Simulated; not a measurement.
Geometry relaxation, with input and output: La2TeI2 (part 1 of 2)

La2TeI2 (5 atoms in the cell), computed with DFT, r2SCAN, PAW with the program's default frozen-core files, scalar-relativistic, no spin polarisation.

The structure derives from a Materials Project entry. It belongs to a series of runs on one base structure; here: product relaxed, PAW files.

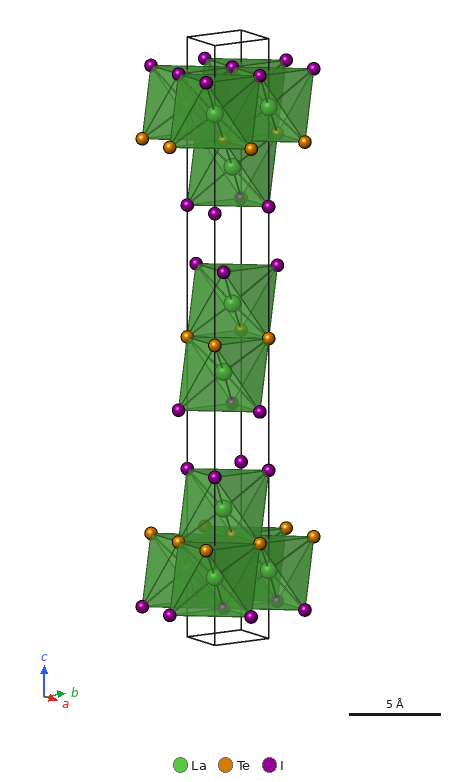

Figure 1. The structure as given in the input (polyhedral view of the cell 3 times as large as that of the calculation, set on its symmetry axes, seen slightly off an axis; polyhedra are completed across the faces of the cell).

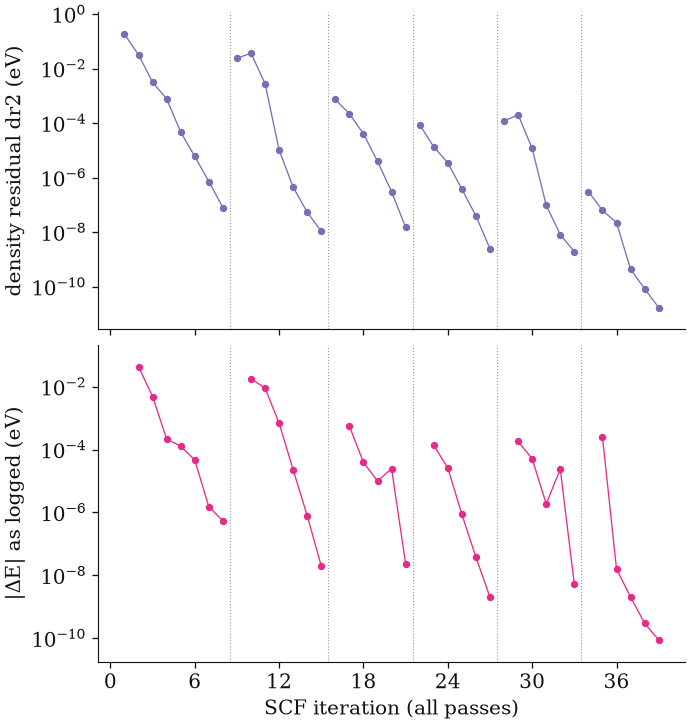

Figure 2. Convergence of the self-consistent field: density residual dr2 and size of the energy change against the SCF iteration. The dotted lines part the SCF passes of the relaxation: geometry steps, rejected trials and re-solves on a re-selected basis. The 6 passes take 6 to 8 iterations each, 39 in all.

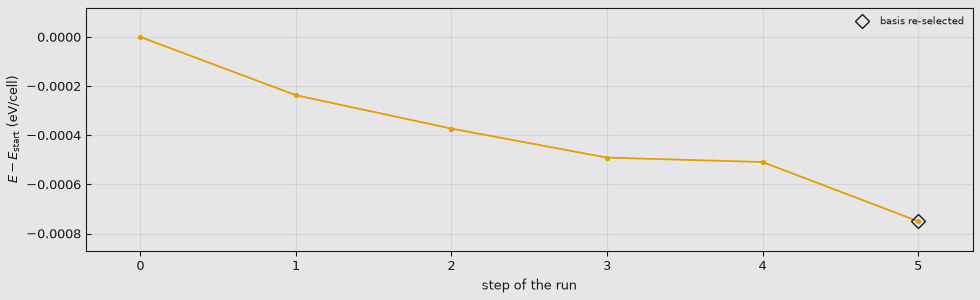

Figure 3. Progress of the relaxation, step by step (the first geometry is step 0 here and step 1 in the log).

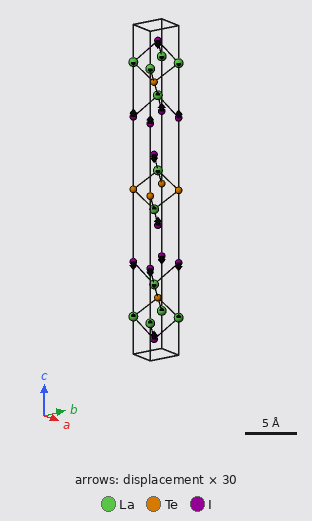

Figure 4. The starting structure with the displacements (without the part carried along by the change of the cell) as black arrows, magnified 30 times (ball-and-stick view of the cell 3 times as large as that of the calculation, set on its symmetry axes, seen slightly off an axis). The largest moves relative to the cell, 0.029 Å, are those of I4 and I5. By element the largest moves are I 0.029 Å, La 0.012 Å. Te stays in place. The volume changes by +0.8 %, with a = b 4.567 → 4.566 Å (0.0 %), c 33.311 → 33.587 Å (+0.8 %). The space group stays R-3m (No. 166). Over 4 geometry steps the energy falls by 0.5 meV per cell of the calculation. The largest force component goes from 0.019 to 0.00015 eV/Å. Pressure: 0.03 GPa at the start and 0.00 GPa at the end. A last SCF at the same geometry on a re-selected plane-wave basis shifts the energy by −0.2 meV per cell of the calculation. (Atoms are counted from 1 in the order of the input.)

These pictures come from the run below.

Input file:
```yaml
crystal:
  lattice:
    - [2.2834591114, 1.3183557327, 11.1036967005]
    - [-2.2834591114, 1.3183557327, 11.1036967005]
    - [0.0, -2.6367114653, 11.1036967005]
  atoms:
    - { symbol: La, position: [0.11391073, 0.11391073, 0.11391073] }
    - { symbol: La, position: [0.88608927, 0.88608927, 0.88608927] }
    - { symbol: Te, position: [0.5, 0.5, 0.5] }
    - { symbol: I, position: [0.28018112, 0.28018112, 0.28018112] }
    - { symbol: I, position: [0.71981888, 0.71981888, 0.71981888] }
kpoints:
  mp_grid: { grid: [8, 8, 8] }
scf:
  occupations: { method: fermi_dirac, width: 0.05 }
hamiltonian:
  xc: r2scan
  pseudopotentials: { kind: paw }
output:
  forces: true
  stress: true
  eigenvalues: true
relax:
  f_tol: 0.005
  max_steps: 50
  cell: {}
```

Launched with:
```bash
dft run input.yaml --threads 2 --pin off --max-ram 5120MiB --backend cpu --events-out ev --progress --plain --runs-dir out
```

Output:
```
basis.fft_grid_basis auto: the FFT boxes are laid along the combinations [[1, 0, -1], [0, 1, -1], [0, 0, 1]] of the cell's own vectors, 4.567, 4.567 and 11.412 Å long. The dense box has 36×36×90 points. Along the cell's own vectors, as sized, it would have 90×90×90, 6.25 times as many. Of the 12 symmetry operations that the crystal satisfies within crystal.symmetry.tolerance (time reversal apart; of a slab, those that keep its plane) the dense box along the cell's own vectors carries 12, and the one as laid loses 8 of those. basis.fft_grid_basis: typed keeps the cell's own vectors: state it where this run's energies or levels are differenced outside the engine with another run's, or held beside a run that keeps those vectors.
Engine: dft, aarch64-unknown-linux-gnu
Pseudopotentials: kind: paw
Pseudopotential: La, paw, valence charge 11, recommended cutoff 500 eV (meta_gga), La.paw
Pseudopotential: Te, paw, valence charge 16, recommended cutoff 500 eV (meta_gga), Te.paw
Pseudopotential: I, paw, valence charge 17, recommended cutoff 500 eV (meta_gga), I.paw
Functional definition: r2SCAN
  parameter k0 = 0.174
  parameter k1 = 0.065
  parameter a1 = 4.9479
  exchange = r2scan_x(k0 = k0, k1 = k1, a1 = a1)
  correlation = r2scan_c
Crystal: 5 atoms, lattice volume = 200.560 Å³
Basis set: ecut = 500 eV, 5117 PW (Γ), FFT grids on a1−a3, a2−a3, a3, exchange–correlation on 144×144×360 points (64 copies of the dense FFT grid, shifted against one another)
Bands: 44, of which v1, the nominal top of the filled ones, is band 36 counted from 1 (35 counted from 0)
Symmetry: 12 space group operations
Space group: R-3m (ITA 166), of the structure as read, at distance tolerance 5.9e-5 Å
k-points: 65 of 512
Non-local potential: La, projectors of the file, l = 0: 3, l = 1: 2, l = 2: 2, l = 3: 3
Non-local potential: Te, projectors of the file, l = 0: 2, l = 1: 2, l = 2: 2, l = 3: 2
Non-local potential: I, projectors of the file, l = 0: 2, l = 1: 2, l = 2: 2, l = 3: 2
PAW form: soft (Blöchl's): semilocal exchange-correlation on the pseudo side does not see the compensation charge
PAW frozen core: La, regenerated for the run's functional (the file was generated under x = pbe(κ = 0.804, μ = 0.2195149727645171), c = pbe(β = 0.06672455060314922))
PAW frozen core: Te, regenerated for the run's functional (the file was generated under x = pbe(κ = 0.804, μ = 0.2195149727645171), c = pbe(β = 0.06672455060314922))
PAW frozen core: I, regenerated for the run's functional (the file was generated under x = pbe(κ = 0.804, μ = 0.2195149727645171), c = pbe(β = 0.06672455060314922))
PAW one-centre angular grid: La, 974 points (default); XC on 160 Gauss nodes
PAW one-centre angular grid: Te, 590 points (default); XC on 160 Gauss nodes
PAW one-centre angular grid: I, 590 points (default); XC on 160 Gauss nodes
Initial density: superposition of atomic densities (neutral atoms: chi_scale 0, normalization atom), corrected by the library's trained network
Initial wavefunctions: pseudopotential atomic-orbital guess
Functional: x = r2scan, c = r2scan; τ floored in thin density (d = 2e-4 eV/Å³)
SCF iter   1: F=—  HF=-34588.910047 eV  |F-HF|=—  |Δ(HF+E_count)|=         —  Δρ=7.35e-3  dr2=1.81e-1  dr2_τ=8.36e-3  ethr=1.77e-3  ⟨swp⟩=9.2  Hψ=13279  notcnv=0
preconditioner: auto → LDOS  [metal: Δε(μ)=0.005 eV  Ē_g=6.083 eV  σ=0.050 eV  W_gap=0.02  n_scr=44 (ndim 8)  ℏωp=12.3 eV  f_vac=0.088  D(μ)=2.67/eV (n_scr^D=4)  β→1.0]
SCF iter   2: F=—  HF=-34588.953029 eV  |F-HF|=—  |Δ(HF+E_count)|=   4.30e-2  Δρ=4.07e-3  dr2=3.20e-2  dr2_τ=2.20e-3  ethr=2.52e-4  ⟨swp⟩=10.5  Hψ=9469  notcnv=0  defer=84
SCF iter   3: F=—  HF=-34588.948181 eV  |F-HF|=—  |Δ(HF+E_count)|=   4.85e-3  Δρ=8.48e-4  dr2=3.16e-3  dr2_τ=2.46e-5  ethr=4.45e-5  ⟨swp⟩=6.9  Hψ=6844  notcnv=0  defer=20
SCF iter   4: F=—  HF=-34588.948399 eV  |F-HF|=—  |Δ(HF+E_count)|=   2.17e-4  Δρ=4.09e-4  dr2=7.72e-4  dr2_τ=9.12e-6  ethr=4.39e-6  ⟨swp⟩=3.7  Hψ=6440  notcnv=0  defer=4
SCF iter   5: F=—  HF=-34588.948272 eV  |F-HF|=—  |Δ(HF+E_count)|=   1.27e-4  Δρ=1.39e-4  dr2=4.69e-5  dr2_τ=9.46e-7  ethr=1.07e-6  ⟨swp⟩=2.0  Hψ=5237  notcnv=0  defer=1
SCF iter   6: F=—  HF=-34588.948318 eV  |F-HF|=—  |Δ(HF+E_count)|=   4.67e-5  Δρ=3.99e-5  dr2=5.99e-6  dr2_τ=1.06e-7  ethr=6.51e-8  ⟨swp⟩=2.6  Hψ=5307  notcnv=0  defer=1
SCF iter   7: F=—  HF=-34588.948320 eV  |F-HF|=—  |Δ(HF+E_count)|=   1.51e-6  Δρ=1.48e-5  dr2=7.14e-7  dr2_τ=5.79e-9  ethr=8.31e-9  ⟨swp⟩=2.3  Hψ=4649  notcnv=0  defer=1
SCF iter   8: F=-34588.948320 eV  HF=-34588.948320 eV  |F-HF|=1.06e-7  |Δ(HF+E_count)|=   5.40e-7  Δρ=5.17e-6  dr2=7.97e-8  dr2_τ=6.16e-10  ethr=1.39e-10  ⟨swp⟩=16.4  Hψ=18167  notcnv=0
SCF 1 converged in 8 iterations: F = -34588.948320 eV  dr2 = 7.97e-8
  greatest PAW one-centre occupation: 0.999 electrons in one spin orbital (limit 2), on the I atom at site 4 (counted from 0), in its partial waves of l = 2
relax step   1: F+E_penalty+E_count = -34588.94832034 eV  Δ(F+E_penalty+E_count) = +0.000e0 eV  max|allowed force component| = 1.855e-2 eV/Å  Δτ_max = 0.0000 Å  P = +0.030 GPa  Ω = 200.560 Å³  (8 SCF iters, dr2 threshold 1.00e-7 eV, accepted)
Crystal: 5 atoms, lattice volume = 201.923 Å³
Basis set: ecut = 500 eV, 5147 PW (Γ), FFT grids on a1−a3, a2−a3, a3, exchange–correlation on 144×144×360 points (64 copies of the dense FFT grid, shifted against one another)
Initial density: handed on by an earlier stage of this run
Initial wavefunctions: those handed on with the density
iter 1 solved again at ethr=2.86e-5 eV; its pass at ethr=3.10e-3 eV (dr2=2.06e-2 eV) is discarded
SCF iter   1: F=—  HF=-34588.940383 eV  |F-HF|=—  |Δ(HF+E_count)|=         —  Δρ=1.81e-3  dr2=2.36e-2  dr2_τ=1.26e-2  ethr=2.86e-5  ⟨swp⟩=2.1  Hψ=16202  notcnv=0
preconditioner: auto → LDOS  [metal: Δε(μ)=0.005 eV  Ē_g=5.756 eV  σ=0.050 eV  W_gap=0.03  n_scr=44 (ndim 8)  ℏωp=12.3 eV  f_vac=0.099  D(μ)=2.94/eV (n_scr^D=10)  β→1.0]
SCF iter   2: F=—  HF=-34588.958195 eV  |F-HF|=—  |Δ(HF+E_count)|=   1.78e-2  Δρ=2.59e-3  dr2=3.68e-2  dr2_τ=3.39e-4  ethr=2.86e-5  ⟨swp⟩=3.4  Hψ=6592  notcnv=0  defer=2
SCF iter   3: F=—  HF=-34588.949224 eV  |F-HF|=—  |Δ(HF+E_count)|=   8.97e-3  Δρ=7.45e-4  dr2=2.78e-3  dr2_τ=4.15e-6  ethr=2.86e-5  ⟨swp⟩=2.0  Hψ=5245  notcnv=0
SCF iter   4: F=—  HF=-34588.948534 eV  |F-HF|=—  |Δ(HF+E_count)|=   6.90e-4  Δρ=8.54e-5  dr2=1.04e-5  dr2_τ=2.51e-7  ethr=3.86e-6  ⟨swp⟩=2.2  Hψ=5121  notcnv=0
SCF iter   5: F=—  HF=-34588.948556 eV  |F-HF|=—  |Δ(HF+E_count)|=   2.25e-5  Δρ=1.81e-5  dr2=4.45e-7  dr2_τ=1.56e-8  ethr=1.44e-8  ⟨swp⟩=3.0  Hψ=5368  notcnv=0
SCF iter   6: F=—  HF=-34588.948557 eV  |F-HF|=—  |Δ(HF+E_count)|=   7.83e-7  Δρ=4.58e-6  dr2=5.35e-8  dr2_τ=1.11e-9  ethr=6.18e-10  ⟨swp⟩=2.2  Hψ=4606  notcnv=0
SCF iter   7: F=-34588.948557 eV  HF=-34588.948557 eV  |F-HF|=4.07e-9  |Δ(HF+E_count)|=   1.98e-8  Δρ=1.75e-6  dr2=1.08e-8  dr2_τ=1.39e-10  ethr=2.99e-11  ⟨swp⟩=14.8  Hψ=15346  notcnv=0
SCF 2 converged in 7 iterations: F = -34588.948557 eV  dr2 = 1.08e-8
relax step   2: F+E_penalty+E_count = -34588.94855687 eV  Δ(F+E_penalty+E_count) = -2.365e-4 eV  max|allowed force component| = 1.686e-2 eV/Å  Δτ_max = 0.0294 Å  P = +0.046 GPa  Ω = 201.923 Å³  energy of the carried Pulay correction = -2.046e-4 eV  (7 SCF iters, dr2 threshold 2.15e-8 eV, accepted)
Crystal: 5 atoms, lattice volume = 202.108 Å³
iter 1 solved again at ethr=9.94e-7 eV; its pass at ethr=3.10e-3 eV (dr2=7.16e-4 eV) is discarded
SCF iter   1: F=—  HF=-34588.948167 eV  |F-HF|=—  |Δ(HF+E_count)|=         —  Δρ=3.19e-4  dr2=7.34e-4  dr2_τ=3.88e-4  ethr=9.94e-7  ⟨swp⟩=3.7  Hψ=17624  notcnv=0
preconditioner: auto → LDOS  [metal: Δε(μ)=0.005 eV  Ē_g=5.719 eV  σ=0.050 eV  W_gap=0.02  n_scr=44 (ndim 8)  ℏωp=12.3 eV  f_vac=0.098  D(μ)=3.05/eV (n_scr^D=16)  β→1.0]
SCF iter   2: F=—  HF=-34588.948717 eV  |F-HF|=—  |Δ(HF+E_count)|=   5.50e-4  Δρ=2.53e-4  dr2=2.20e-4  dr2_τ=5.86e-6  ethr=9.94e-7  ⟨swp⟩=2.8  Hψ=5306  notcnv=0
SCF iter   3: F=—  HF=-34588.948678 eV  |F-HF|=—  |Δ(HF+E_count)|=   3.90e-5  Δρ=9.33e-5  dr2=4.05e-5  dr2_τ=6.87e-7  ethr=3.05e-7  ⟨swp⟩=2.0  Hψ=5214  notcnv=0
SCF iter   4: F=—  HF=-34588.948668 eV  |F-HF|=—  |Δ(HF+E_count)|=   9.92e-6  Δρ=2.30e-5  dr2=3.96e-6  dr2_τ=3.68e-8  ethr=5.62e-8  ⟨swp⟩=2.0  Hψ=5200  notcnv=0
SCF iter   5: F=—  HF=-34588.948693 eV  |F-HF|=—  |Δ(HF+E_count)|=   2.47e-5  Δρ=9.27e-6  dr2=3.03e-7  dr2_τ=6.09e-9  ethr=5.50e-9  ⟨swp⟩=2.0  Hψ=4144  notcnv=0
SCF iter   6: F=-34588.948693 eV  HF=-34588.948693 eV  |F-HF|=1.62e-9  |Δ(HF+E_count)|=   2.30e-8  Δρ=2.04e-6  dr2=1.49e-8  dr2_τ=2.27e-10  ethr=5.38e-11  ⟨swp⟩=11.8  Hψ=17260  notcnv=0
SCF 3 converged in 6 iterations: F = -34588.948693 eV  dr2 = 1.49e-8
relax step   3: F+E_penalty+E_count = -34588.94869279 eV  Δ(F+E_penalty+E_count) = -1.359e-4 eV  max|allowed force component| = 2.430e-2 eV/Å  Δτ_max = 0.0046 Å  P = -0.039 GPa  Ω = 202.108 Å³  energy of the carried Pulay correction = -2.322e-4 eV  (6 SCF iters, dr2 threshold 3.88e-8 eV, accepted)
Crystal: 5 atoms, lattice volume = 202.038 Å³
Basis set: ecut = 500 eV, 5123 PW (Γ), FFT grids on a1−a3, a2−a3, a3, exchange–correlation on 144×144×360 points (64 copies of the dense FFT grid, shifted against one another)
iter 1 solved again at ethr=1.12e-7 eV; its pass at ethr=3.10e-3 eV (dr2=8.08e-5 eV) is discarded
```

Timing: the run behind this (5 atoms in its input) needed 3.4 min on 2 threads of Arm Neoverse V2, with a peak memory of 1.3 GiB. The host was shared, so the time is rough. The program was a development build.
